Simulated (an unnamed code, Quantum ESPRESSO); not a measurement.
**Mode couplings of MnRh (Pm-3m) in a second program**

What λ does ph.x give for MnRh (Pm-3m), and how does it hang on the broadening? The first relaxation steps of the session are not shown, so no cell shown is the starting entry, unless a step says so.

Calculated with the unnamed code and Quantum ESPRESSO 7.5; DFT PBEsol, scalar-relativistic, plane waves, PAW, in the first sound run; inputs show where later runs differ.

## Step 1: The cell after earlier relaxation steps

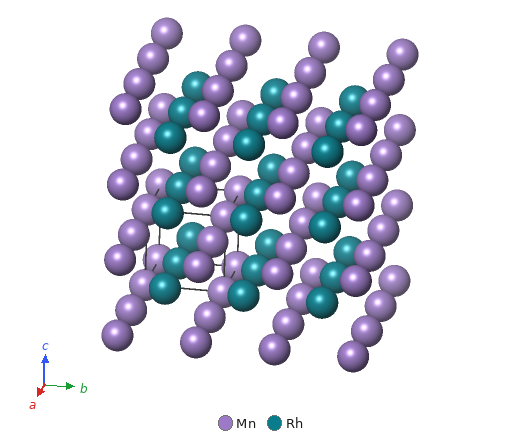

Start, viewed slightly off an axis; manganese light purple, rhodium blue. 3×3×3 cells are drawn. Some periodic images of atoms are drawn too.

## Step 2: Relaxation

The structure is brought to rest under this functional. Earlier relaxation steps are not shown.

Contents of input.yaml:

```yaml
crystal:
  lattice:
    - [2.987123891, 0.0, 0.0]
    - [0.0, 2.987123891, 0.0]
    - [0.0, 0.0, 2.987123891]
  atoms:
    - { symbol: Mn, position: [0.0, 0.0, 0.0], spin: 3.67 }
    - { symbol: Rh, position: [0.5, 0.5, 0.5], spin: 0.71 }
kpoints:
  mp_grid: { grid: [10, 10, 10] }
hamiltonian:
  xc: pbesol
scf:
  occupations: { method: gaussian, width: 0.1 }
output:
  forces: true
  stress: true
  eigenvalues: true
  populations: true
magnetization:
  spin_polarized: true
relax:
  adjacent_minimum: "off"
  f_tol: 0.005
  max_steps: 80
  cell: { stress_tol: 0.05 }
```

Command:

```
$ dft run input.yaml --threads 4 --pin off --max-ram 8192MiB --backend cpu --events-out ev --progress --plain --runs-dir out
```

Numbers of over 12 decimals in the logs are rounded to 6 here.

What it wrote:

```text
[the first part of the log is left out]
  E_ewald      = -4499.692795
  E_core_change = 0.445850  (= ΣΔE_core)
  E_smearing   = -0.006067  (= −TS)
  E_closure    = -0.000000  (closes the sum)
  Σ components = -10207.657245   (vs F -10207.657245, Δ=0.00e0)
--- Forces (eV/Å), atoms counted from 1 ---
  atom   1  Mn    -0.00000000    -0.00000000    -0.00000000
  atom   2  Rh     0.00000000     0.00000000     0.00000000
  max |Σ_I F_I| component: 1.81e-29 eV/Å
--- Stress (GPa, compression-positive) ---
       -0.024540       0.000000      -0.000000
        0.000000      -0.024540       0.000000
       -0.000000       0.000000      -0.024540
  P = ⅓ Tr σ = -0.0245 GPa (-0.245 kbar)
--- Band table (eV; the first three rows and the last of 112) ---
  k-point 0 ↑: bands = ["-61.0597", "-59.0549", "-29.9034", "-29.9034", "-29.9034", "-26.9140", "-26.9140", "-26.9140", "11.2562", "13.8685", "13.8685", "16.7389", "16.7389", "16.7389", "18.4408", "18.4408", "19.8928", "19.8928", "19.8928", "28.2932", "28.2932", "28.2932", "35.8176"]
  k-point 1 ↑: bands = ["-61.0589", "-59.0543", "-29.9078", "-29.9018", "-29.9018", "-26.9285", "-26.9144", "-26.9144", "11.4589", "13.9634", "13.9943", "16.7358", "16.7358", "16.8070", "18.3167", "18.4891", "19.6411", "19.6411", "19.8075", "27.3306", "28.7663", "28.7663", "35.5793"]
  k-point 2 ↑: bands = ["-61.0569", "-59.0530", "-29.9194", "-29.8978", "-29.8978", "-26.9662", "-26.9155", "-26.9155", "12.0391", "14.2415", "14.3307", "16.7421", "16.7421", "17.0064", "17.9611", "18.6262", "19.0423", "19.0423", "19.5633", "25.3367", "30.0200", "30.0200", "35.0352"]
  k-point 55 ↓: bands = ["-58.5389", "-57.3548", "-26.5390", "-26.5390", "-26.5390", "-26.3309", "-26.3309", "-26.3309", "15.5622", "15.5622", "15.5622", "18.5359", "18.5359", "18.5359", "19.9462", "19.9462", "22.1632", "22.1632", "28.9976", "28.9976", "28.9976", "29.0630", "29.9861"]
--- Relaxed structure (2 steps of the walk, 2 accepted, 1 SCFs on fresh bases) ---
  F+E_penalty+E_count = -10207.65724501 eV   max|allowed force component| = 9.894e-30 eV/Å   (the final SCF, on the basis selected at the relaxed cell)
  cell:  # Å, volume = 26.6747 Å³
    - [2.987904, 0, 0]
    - [0, 2.987904, 0]
    - [0.0, 0, 2.987904]
  atoms:
    - { symbol: Mn, position: [0, 0, 0] }
    - { symbol: Rh, position: [0.5, 0.5, 0.5] }
--- Löwdin populations: 2 sites ---
  site symbol       q [e]    m [muB]
     0     Mn     14.5030     3.5292
     1     Rh     17.2041     0.5689
  spilling = 0.009152 (of n_electrons = 32.000000)
```

Elapsed: 3.7 s, on 4 threads of Arm Neoverse V2, shared host; peak memory 0.36 GiB.

Little changed from the start: no atom moved by 0.005 Å and no cell edge by 0.1 %.

Numbers from this step:

```
magnetization          : 4.072 μB
absolute magnetization : 4.113 μB
site moments           : 3.355, 0.5930 μB
pressure               : -0.02454 GPa
volume per atom        : 13.34 Å³
metallic on mesh       : yes
gap on the k-mesh      : 0 eV
```

The largest force is now zero by symmetry and the largest stress component 0.025 GPa.

## Step 3: Ground state with pw.x

ph.x needs a tightly converged ground state on the same k mesh; the cell is that of the step before.

This step: DFT PBEsol, scalar-relativistic, plane waves, GBRV ultrasoft pseudopotentials (Quantum ESPRESSO 7.5).

Contents of pw.in:

```
&CONTROL
  calculation = 'scf'
  prefix      = 'x'
  outdir      = './tmp'
  pseudo_dir  = './pseudo'
  tprnfor     = .true.
  tstress     = .true.
/
&SYSTEM
  ibrav                     = 1
  celldm(1)                 = 5.64631953
  nat                       = 2
  ntyp                      = 2
  ecutwfc                   = 52.0
  ecutrho                   = 416.0
  occupations               = 'smearing'
  smearing                  = 'mp'
  degauss                   = 0.01469973
  nbnd                      = 25
  nspin                     = 2
  starting_magnetization(1) = 0.246
  starting_magnetization(2) = 0.043
/
&ELECTRONS
  conv_thr    = 1.0d-11
  mixing_beta = 0.5
/
ATOMIC_SPECIES
 Mn     54.9380  Mn.upf
 Rh    102.9055  Rh.upf
ATOMIC_POSITIONS crystal
 Mn     0.000000000   0.000000000   0.000000000
 Rh     0.500000000   0.500000000   0.500000000
K_POINTS automatic
 8 8 8 0 0 0
```

Command:

```
$ OMP_NUM_THREADS=1 mpirun -n 4 pw.x -nk 4 -in pw.in > pw.x.log
```

What it wrote:

```text
Program PWSCF v.7.5

     This program is part of the open-source Quantum ESPRESSO suite
     for quantum simulation of materials; please cite
         "P. Giannozzi et al., J. Phys.:Condens. Matter 21 395502 (2009);
         "P. Giannozzi et al., J. Phys.:Condens. Matter 29 465901 (2017);
         "P. Giannozzi et al., J. Chem. Phys. 152 154105 (2020);
     in publications or presentations arising from this work. More details at

     G-vector sticks info
     --------------------
     sticks:   dense  smooth     PW     G-vecs:    dense   smooth      PW
     Sum        1049     517    177                25677     9045    1647

     Using Slab Decomposition

     bravais-lattice index     =            1
     lattice parameter (alat)  =       5.6463  a.u.
     unit-cell volume          =     180.0099 (a.u.)^3
     number of atoms/cell      =            2
     number of atomic types    =            2
     number of electrons       =        30.00
     number of Kohn-Sham states=           25
     kinetic-energy cutoff     =      52.0000  Ry
     charge density cutoff     =     416.0000  Ry
     scf convergence threshold =      1.0E-11
     mixing beta               =       0.5000
     number of iterations used =            8  plain     mixing
     Exchange-correlation= SLA  PW   PSX  PSC
                           (   1   4  10   8   0   0   0)

     celldm(1)=   5.646320  celldm(2)=   0.000000  celldm(3)=   0.000000
     celldm(4)=   0.000000  celldm(5)=   0.000000  celldm(6)=   0.000000

     crystal axes: (cart. coord. in units of alat)
               a(1) = (   1.000000   0.000000   0.000000 )
               a(2) = (   0.000000   1.000000   0.000000 )
               a(3) = (   0.000000   0.000000   1.000000 )

     reciprocal axes: (cart. coord. in units 2 pi/alat)
               b(1) = (  1.000000  0.000000  0.000000 )
               b(2) = (  0.000000  1.000000  0.000000 )
               b(3) = (  0.000000  0.000000  1.000000 )

     PseudoPot. # 1 for Mn read from file:
     ./pseudo/Mn.upf
     Pseudo is Ultrasoft + core correction, Zval = 15.0
     Using radial grid of  859 points,  6 beta functions with:
                l(1) =   0
                l(2) =   0
                l(3) =   1
                l(4) =   1
                l(5) =   2
                l(6) =   2
     Q(r) pseudized with  8 coefficients,  rinner =    0.950   0.950   0.950
                                                       0.950   0.950

     PseudoPot. # 2 for Rh read from file:
     ./pseudo/Rh.upf
     Pseudo is Ultrasoft + core correction, Zval = 15.0
     Using radial grid of  969 points,  7 beta functions with:
                l(1) =   0
                l(2) =   0
                l(3) =   1
                l(4) =   1
                l(5) =   2
                l(6) =   2
                l(7) =   2
     Q(r) pseudized with  8 coefficients,  rinner =    1.200   1.200   1.200
                                                       1.200   1.200

     atomic species   valence    mass     pseudopotential
     Mn               15.00    54.93800     Mn( 1.00)
     Rh               15.00   102.90550     Rh( 1.00)

     Starting magnetic structure
     atomic species   magnetization
     Mn              0.246
     Rh              0.043

     48 Sym. Ops., with inversion, found

   Cartesian axes

     site n.     atom                  positions (alat units)
         1        Mn     tau(   1) = (   0.0000000   0.0000000   0.0000000  )
         2        Rh     tau(   2) = (   0.5000000   0.5000000   0.5000000  )

     number of k points=    35  Methfessel-Paxton smearing, width (Ry)=  0.0147
                       cart. coord. in units 2pi/alat
        k(    1) = (   0.0000000   0.0000000   0.0000000), wk =   0.0019531
        k(    2) = (   0.0000000   0.0000000   0.1250000), wk =   0.0117188
        k(    3) = (   0.0000000   0.0000000   0.2500000), wk =   0.0117188
        k(    4) = (   0.0000000   0.0000000   0.3750000), wk =   0.0117188
        k(    5) = (   0.0000000   0.0000000  -0.5000000), wk =   0.0058594
        k(    6) = (   0.0000000   0.1250000   0.1250000), wk =   0.0234375
        k(    7) = (   0.0000000   0.1250000   0.2500000), wk =   0.0468750
        k(    8) = (   0.0000000   0.1250000   0.3750000), wk =   0.0468750
        k(    9) = (   0.0000000   0.1250000  -0.5000000), wk =   0.0234375
        k(   10) = (   0.0000000   0.2500000   0.2500000), wk =   0.0234375
        k(   11) = (   0.0000000   0.2500000   0.3750000), wk =   0.0468750
        k(   12) = (   0.0000000   0.2500000  -0.5000000), wk =   0.0234375
        k(   13) = (   0.0000000   0.3750000   0.3750000), wk =   0.0234375
        k(   14) = (   0.0000000   0.3750000  -0.5000000), wk =   0.0234375
        k(   15) = (   0.0000000  -0.5000000  -0.5000000), wk =   0.0058594
        k(   16) = (   0.1250000   0.1250000   0.1250000), wk =   0.0156250
[...]
k(   28) = (   0.2500000   0.2500000  -0.5000000), wk =   0.0234375
        k(   29) = (   0.2500000   0.3750000   0.3750000), wk =   0.0468750
        k(   30) = (   0.2500000   0.3750000  -0.5000000), wk =   0.0468750
        k(   31) = (   0.2500000  -0.5000000  -0.5000000), wk =   0.0117188
        k(   32) = (   0.3750000   0.3750000   0.3750000), wk =   0.0156250
        k(   33) = (   0.3750000   0.3750000  -0.5000000), wk =   0.0234375
        k(   34) = (   0.3750000  -0.5000000  -0.5000000), wk =   0.0117188
        k(   35) = (  -0.5000000  -0.5000000  -0.5000000), wk =   0.0019531

     Dense  grid:    25677 G-vectors     FFT dimensions: (  40,  40,  40)

     Smooth grid:     9045 G-vectors     FFT dimensions: (  25,  25,  25)

     Check: negative core charge=   -0.000022
     Generating pointlists ...
     new r_m :   0.3572 (alat units)  2.0171 (a.u.) for type    1
     new r_m :   0.3572 (alat units)  2.0171 (a.u.) for type    2

     Initial potential from superposition of free atoms

     starting charge      28.9998, renormalised to      30.0000

     negative rho (up, down):  2.756E-02 2.538E-02
     Starting wfcs are   25 randomized atomic wfcs

     Self-consistent Calculation

     iteration #  1     ecut=    52.00 Ry     beta= 0.50
     Davidson diagonalization with overlap
     ethr =  1.00E-02,  avg # of iterations =  3.6

     negative rho (up, down):  2.706E-02 2.734E-02

     total energy              =    -381.54524648 Ry
     estimated scf accuracy    <       1.85806379 Ry

     total magnetization       =     3.51 Bohr mag/cell
[...]
13.4430  13.4886  16.1523  16.1523  16.2617  17.6765  17.9434  18.9285
    18.9285  19.1756  26.3366  28.4968  28.4968  34.9476  35.7195  38.9344
    39.0302

          k = 0.0000 0.0000 0.2500 (  1141 PWs)   bands (ev):

   -61.7109 -30.5759 -30.5447 -30.5447 -27.5899 -27.5168 -27.5168  11.8580
    13.8702  13.9665  16.1787  16.1787  16.5669  17.1403  18.1138  18.1138
    18.1510  18.8081  23.7029  30.3247  30.3247  34.3156  35.7195  38.6680
    39.5110

          k = 0.0000 0.0000 0.3750 (  1157 PWs)   bands (ev):

   -61.7094 -30.5922 -30.5391 -30.5391 -27.6426 -27.5182 -27.5182  13.0353
    14.4041  14.5180  16.3185  16.3185  16.3811  17.0288  17.3085  17.3085
    18.2841  18.4864  21.2822  32.7347  32.7347  33.7771  35.6348  38.0417
    38.0956

          k = 0.0000 0.0000-0.5000 (  1140 PWs)   bands (ev):

   -61.7088 -30.5989 -30.5368 -30.5368 -27.6643 -27.5188 -27.5188  13.7911
    14.4435  15.0783  15.7740  16.5646  16.5646  16.8118  16.8118  17.4475
    17.8398  18.8752  20.0080  33.5770  34.9884  34.9884  35.8643  35.9185
    35.9185

          k = 0.0000 0.1250 0.1250 (  1137 PWs)   bands (ev):

   -61.7118 -30.5617 -30.5539 -30.5482 -27.5420 -27.5309 -27.5156  11.2846
[...]
39.1436

          k = 0.0000 0.1250 0.2500 (  1140 PWs)   bands (ev):

[...]
38.6937

          k = 0.0000 0.1250 0.3750 (  1147 PWs)   bands (ev):

[...]
38.2249

          k = 0.0000 0.1250-0.5000 (  1142 PWs)   bands (ev):

[...]
37.2974

          k = 0.0000 0.2500 0.2500 (  1141 PWs)   bands (ev):

[...]
39.7153

          k = 0.0000 0.2500 0.3750 (  1140 PWs)   bands (ev):

[...]
38.6083

          k = 0.0000 0.2500-0.5000 (  1134 PWs)   bands (ev):

[...]
36.4573

          k = 0.0000 0.3750 0.3750 (  1133 PWs)   bands (ev):

[...]
38.4740

          k = 0.0000 0.3750-0.5000 (  1138 PWs)   bands (ev):

[...]
37.9831

          k = 0.0000-0.5000-0.5000 (  1132 PWs)   bands (ev):

[...]
39.0191

          k = 0.1250 0.1250 0.1250 (  1135 PWs)   bands (ev):

[...]
38.6259

          k = 0.1250 0.1250 0.2500 (  1142 PWs)   bands (ev):

[...]
k = 0.1250 0.1250 0.3750 (  1148 PWs)   bands (ev):

[...]
k = 0.1250 0.1250-0.5000 (  1140 PWs)   bands (ev):

[...]
k = 0.1250 0.2500 0.2500 (  1148 PWs)   bands (ev):

[...]
k = 0.1250 0.2500 0.3750 (  1143 PWs)   bands (ev):

[...]
k = 0.1250 0.2500-0.5000 (  1136 PWs)   bands (ev):

[...]
k = 0.1250 0.3750 0.3750 (  1136 PWs)   bands (ev):

[...]
k = 0.1250 0.3750-0.5000 (  1138 PWs)   bands (ev):

[...]
k = 0.1250-0.5000-0.5000 (  1128 PWs)   bands (ev):

[...]
k = 0.2500 0.2500-0.5000 (  1140 PWs)   bands (ev):

[...]
k = 0.2500 0.3750-0.5000 (  1142 PWs)   bands (ev):

[...]
k = 0.2500-0.5000-0.5000 (  1128 PWs)   bands (ev):

[...]
k = 0.3750 0.3750-0.5000 (  1118 PWs)   bands (ev):

[...]
k = 0.3750-0.5000-0.5000 (  1120 PWs)   bands (ev):

[...]
k =-0.5000-0.5000-0.5000 (  1088 PWs)   bands (ev):

[...]
------ SPIN DOWN ----------

[...]
k = 0.0000 0.0000-0.5000 (  1140 PWs)   bands (ev):

[...]
k = 0.0000 0.1250-0.5000 (  1142 PWs)   bands (ev):

[...]
k = 0.0000 0.2500-0.5000 (  1134 PWs)   bands (ev):

[...]
k = 0.0000 0.3750-0.5000 (  1138 PWs)   bands (ev):

[...]
k = 0.0000-0.5000-0.5000 (  1132 PWs)   bands (ev):

[...]
k = 0.1250 0.1250 0.3750 (  1148 PWs)   bands (ev):

[...]
k = 0.1250 0.1250-0.5000 (  1140 PWs)   bands (ev):

[...]
k = 0.1250 0.2500 0.2500 (  1148 PWs)   bands (ev):

[...]
k = 0.1250 0.2500 0.3750 (  1143 PWs)   bands (ev):

[...]
k = 0.1250 0.2500-0.5000 (  1136 PWs)   bands (ev):

[...]
k = 0.1250 0.3750 0.3750 (  1136 PWs)   bands (ev):

[...]
k = 0.1250 0.3750-0.5000 (  1138 PWs)   bands (ev):

[...]
k = 0.1250-0.5000-0.5000 (  1128 PWs)   bands (ev):

[...]
k = 0.2500 0.2500 0.2500 (  1138 PWs)   bands (ev):

[...]
k = 0.2500 0.2500 0.3750 (  1136 PWs)   bands (ev):

[...]
k = 0.2500 0.2500-0.5000 (  1140 PWs)   bands (ev):

[...]
38.4414

          k = 0.2500 0.3750 0.3750 (  1133 PWs)   bands (ev):

[...]
37.3947

          k = 0.2500 0.3750-0.5000 (  1142 PWs)   bands (ev):

[...]
35.9022

          k = 0.2500-0.5000-0.5000 (  1128 PWs)   bands (ev):

[...]
34.2664

          k = 0.3750 0.3750 0.3750 (  1124 PWs)   bands (ev):

[...]
35.1940

          k = 0.3750 0.3750-0.5000 (  1118 PWs)   bands (ev):

[...]
15.1325  15.2700  17.2824  17.2897  18.1946  19.5716  19.8143  21.3749
    21.5463  25.7096  25.8025  29.2195  29.2453  29.8521  29.8862  32.7176
    33.4102

          k = 0.3750-0.5000-0.5000 (  1120 PWs)   bands (ev):

   -57.8181 -27.1492 -27.1492 -27.0894 -26.8011 -26.7725 -26.7725  14.7958
    15.1296  15.1296  17.1899  18.1409  18.1409  19.3785  19.6763  21.4774
    21.6138  26.7267  26.7267  27.9692  28.2987  30.5714  31.1364  31.1364
    31.2910

          k =-0.5000-0.5000-0.5000 (  1088 PWs)   bands (ev):

   -57.8173 -27.1090 -27.1090 -27.1090 -26.8111 -26.8111 -26.8111  14.9956
    14.9956  14.9956  17.9958  17.9958  17.9958  19.3897  19.3897  21.6215
    21.6215  28.4810  28.4810  28.4810  28.6154  29.4241  29.4241  29.4241
    29.6805

     the Fermi energy is    19.0168 ev

!    total energy              =    -382.25380320 Ry
     estimated scf accuracy    <          1.2E-12 Ry
     smearing contrib. (-TS)   =      -0.00035935 Ry
     internal energy E=F+TS    =    -382.25344385 Ry

     The total energy is F=E-TS. E is the sum of the following terms:
     one-electron contribution =    -114.66017167 Ry
     hartree contribution      =      78.67586645 Ry
     xc contribution           =     -56.22975216 Ry
     ewald contribution        =    -290.03938647 Ry

     total magnetization       =     4.09 Bohr mag/cell
     absolute magnetization    =     4.14 Bohr mag/cell

     convergence has been achieved in  15 iterations

     negative rho (up, down):  2.560E-02 2.899E-02

     Forces acting on atoms (cartesian axes, Ry/au):

     atom    1 type  1   force =     0.00000000    0.00000000    0.00000000
     atom    2 type  2   force =     0.00000000    0.00000000    0.00000000

     Total force =     0.000000     Total SCF correction =     0.000000

     Computing stress (Cartesian axis) and pressure

     negative rho (up, down):  2.560E-02 2.899E-02
          total   stress  (Ry/bohr**3)                   (kbar)     P=        4.77
   0.00003242   0.00000000   0.00000000            4.77        0.00        0.00
   0.00000000   0.00003242   0.00000000            0.00        4.77        0.00
   0.00000000   0.00000000   0.00003242            0.00        0.00        4.77

     Writing all to output data dir ./tmp/x.save/ :
     XML data file, charge density, pseudopotentials, collected wavefunctions

   JOB DONE.
```

This step gave:

```
pressure      : 0.4770 GPa
magnetization : 4.09 μB
```

With these potentials, mesh and smearing the cell is at 0.48 GPa.

(Continued in part 2 of 4.)

[Logs are printed without paths, hosts, clocks, repeated set-up lines and the standing remarks that a program may print on its own settings, such as how far it seeks lower states.]

[Hosts, paths, dates, database ids (printed as entryN), source tags and the programs' standing remarks are cut or masked in the printed files.]
